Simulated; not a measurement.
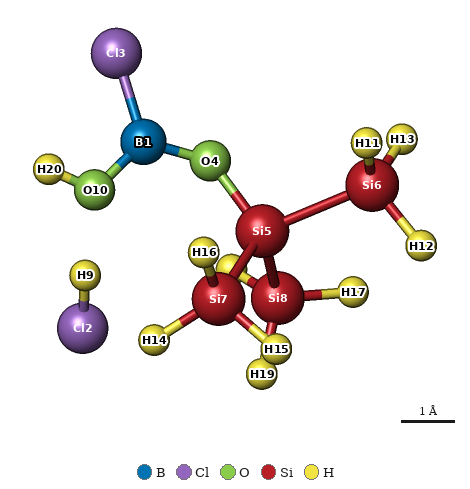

*The input geometry (ball-and-stick view, seen at a tilt; atoms are numbered from 1 in the order of the input).*

# Single-point calculation of BSi₄H₁₁Cl₂O₂

BSi₄H₁₁Cl₂O₂, computed with RKS PBE0-D4/def2-TZVPP.

The geometry is the product side of a reaction. The reaction was set up to form B1–O10 and Cl2–H9 and to break B1–Cl2 and H9–O10 (atoms counted from 1 in the order of the input); sticks are drawn by distance alone. The geometry comes from this level: PBE0-D4/def2-TZVP.

### What the program printed
```
Functional definition: PBE0
  name "PBE0"
  cite "Adamo & Barone, J. Chem. Phys. 110, 6158 (1999) doi:10.1063/1.478522"
  cite "Perdew, Burke & Ernzerhof, Phys. Rev. Lett. 77, 3865 (1996) doi:10.1103/PhysRevLett.77.3865"
  parent pbe
  parameter a = 0.25
  parameter kappa = 0.804
  parameter beta = 0.06672455060314922
  exchange = (1 - a)*pbe_x(kappa = kappa, mu = beta*pi^2/3) + a*exact_x
  correlation = pbe_c(beta = beta)
2934 factors; their error is unknown
mean field evaluation 1: about -61480.1866 eV, gradient 6.7e1 eV
mean field evaluation 2: about -61468.7415 eV, gradient 1.0e2 eV
mean field evaluation 4: about -61487.3870 eV, gradient 5.7e0 eV
mean field evaluation 8: about -61487.4415 eV, gradient 3.0e-1 eV
mean field evaluation 16: about -61487.5825 eV, gradient 3.4e-4 eV
mean field -61487.58254969 eV, -2259.6269809206 hartree, gradient 1.4e-5 eV, S^2 0.000000; 0 other end points of the search recorded, 0 dependent functions left out
reference -61487.58260099 eV, -2259.6269828060 hartree; 61, 61 occupied and 438, 438 virtual orbitals, 2934 factors
Total energy: -61488.21257478 eV, -2259.6501339156 hartree
```

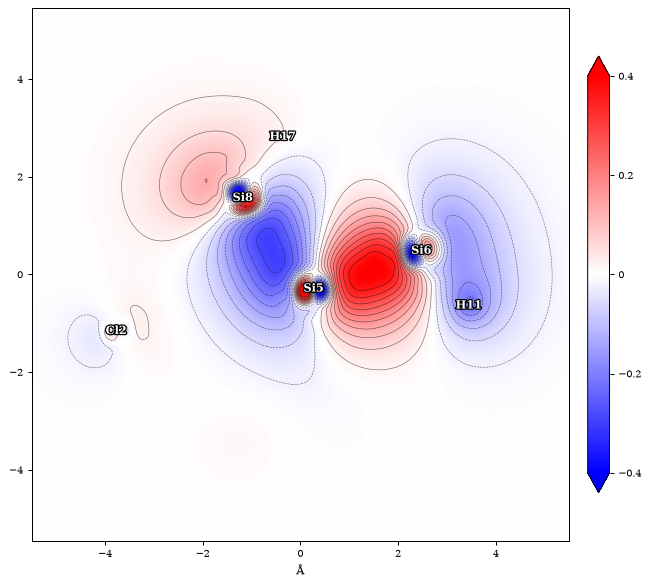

*One frontier orbital on the plane of atoms Si5, Si8 and H17 (values in Å⁻³ᐟ²; the overall sign is arbitrary).*

The HOMO, at −7.76 eV. By Hirshfeld shares it lies mainly on Si5 (30 %), Si6 (25 %) and Si8 (15 %).

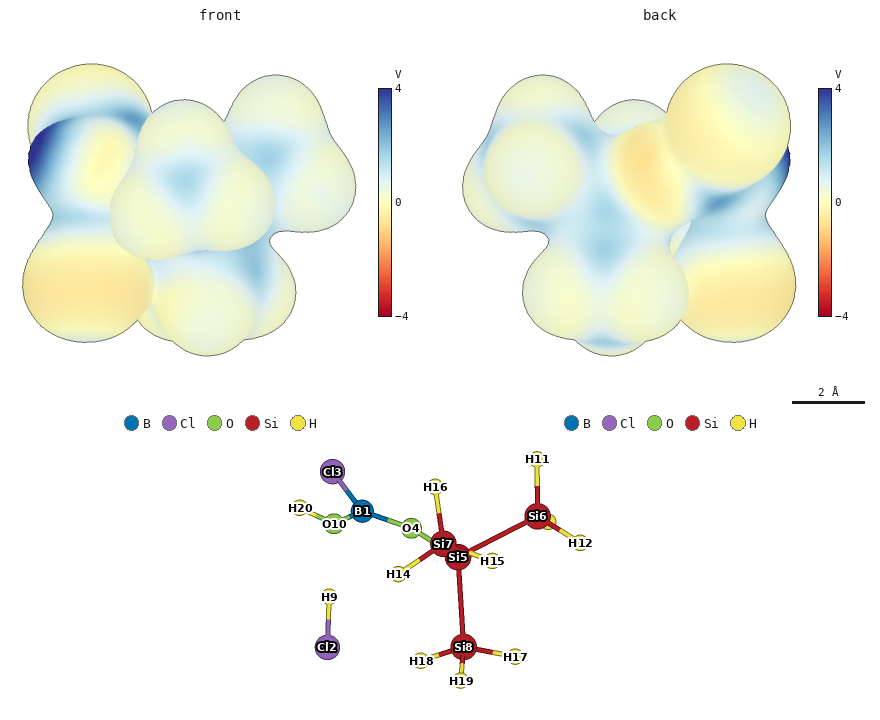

*The molecular electrostatic potential painted on the density surface at 0.004 e/bohr³, seen face on and from behind; red is negative and blue positive. The bare structure is drawn below in the same view.*

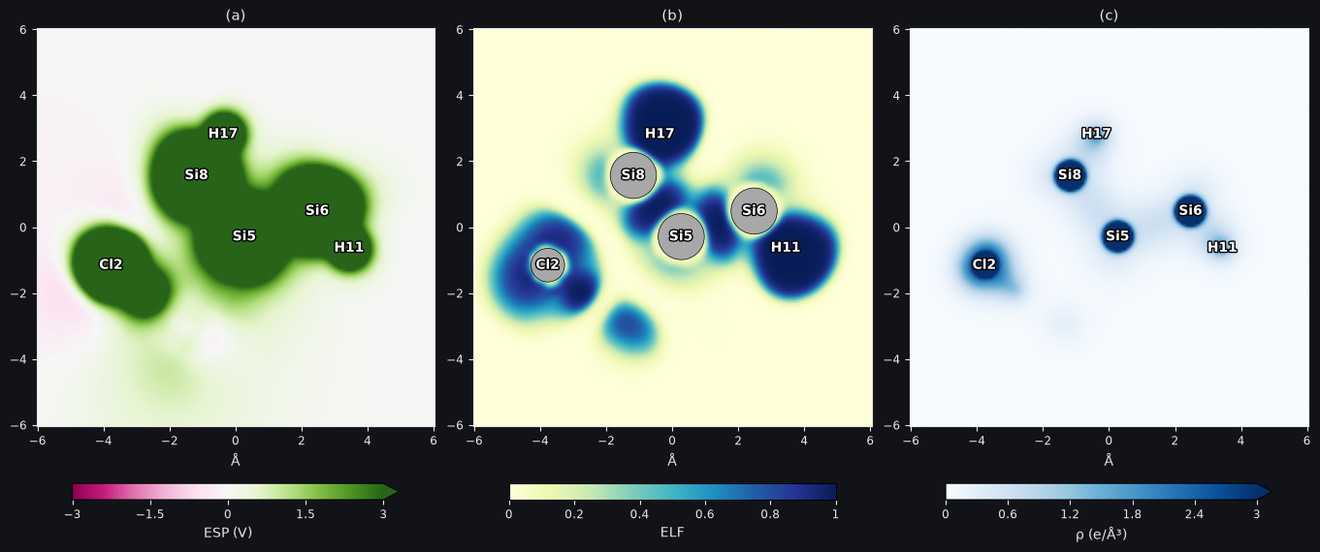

*(a) electrostatic potential; (b) electron localisation function; (c) total electron density on the plane of atoms Si6, Si5 and Si8. Grey discs, where drawn, cover atomic cores.*

The section cuts through Cl, Si and H sites.

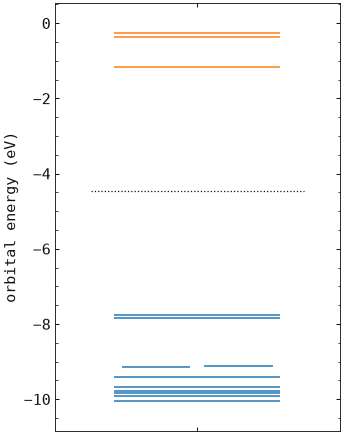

*Orbital energies near the frontier; the dotted line parts filled from empty levels, and levels within 0.02 eV of each other stand side by side.*

Highest filled −7.76 eV, lowest empty −1.17 eV, 6.59 eV apart.

The run was set up as follows.

### The input
```yaml
crystal:
  periodic: [false, false, false]
  atoms:
    - {symbol: B, position_ang: [-1.753394, -0.840858, -1.437385]}
    - {symbol: Cl, position_ang: [0.268537, -3.512809, 0.654887]}
    - {symbol: Cl, position_ang: [-2.703393, -0.893171, -2.930464]}
    - {symbol: O, position_ang: [-0.710009, -0.019505, -1.339384]}
    - {symbol: Si, position_ang: [0.303212, 0.548067, -0.119300]}
    - {symbol: Si, position_ang: [0.623626, 2.828137, -0.545218]}
    - {symbol: Si, position_ang: [-0.675717, 0.341803, 2.002516]}
    - {symbol: Si, position_ang: [2.385341, -0.544162, -0.265685]}
    - {symbol: H, position_ang: [-0.744443, -2.775423, 0.330639]}
    - {symbol: O, position_ang: [-2.112469, -1.657163, -0.395641]}
    - {symbol: H, position_ang: [-0.653489, 3.585365, -0.444756]}
    - {symbol: H, position_ang: [1.576765, 3.351835, 0.471431]}
    - {symbol: H, position_ang: [1.202955, 3.030071, -1.900255]}
    - {symbol: H, position_ang: [-0.755445, -1.057887, 2.489601]}
    - {symbol: H, position_ang: [0.179325, 1.130571, 2.932874]}
    - {symbol: H, position_ang: [-2.039435, 0.938680, 1.990553]}
    - {symbol: H, position_ang: [3.416658, 0.447201, -0.681066]}
    - {symbol: H, position_ang: [2.313683, -1.619484, -1.287485]}
    - {symbol: H, position_ang: [2.782641, -1.110285, 1.048883]}
    - {symbol: H, position_ang: [-2.904951, -2.170986, -0.574946]}
basis:
  gaussian: {orbitals: def2-TZVPP}
hamiltonian: {xc: pbe0, dispersion: d4}
output: {orbitals: {seedname: orbitals}}
```

Launch command:
```bash
dft run in.yaml --threads 4 --pin off --events-out ev --progress --plain --max-ram 66560MiB --backend cuda --devices 0, --max-vram 37GiB
```

### Key numbers

- outcome: converged
- total energy: −61488.2126 eV
- mean-field energy: −61487.5826 eV
- dispersion energy: −0.6300 eV
- SCF solution under orbital rotations: stable
- HOMO: −7.76 eV
- LUMO: −1.17 eV
- hardware: 4 CPU threads and a GPU, shared host
- wall time: 12 s (CPU time 8.9 s)
- peak memory: 1.2 GiB

Hardware used: one NVIDIA H100 GPU, with 4 threads of AMD EPYC 7R13. The machine and GPU were shared with other jobs. The program was a development build.
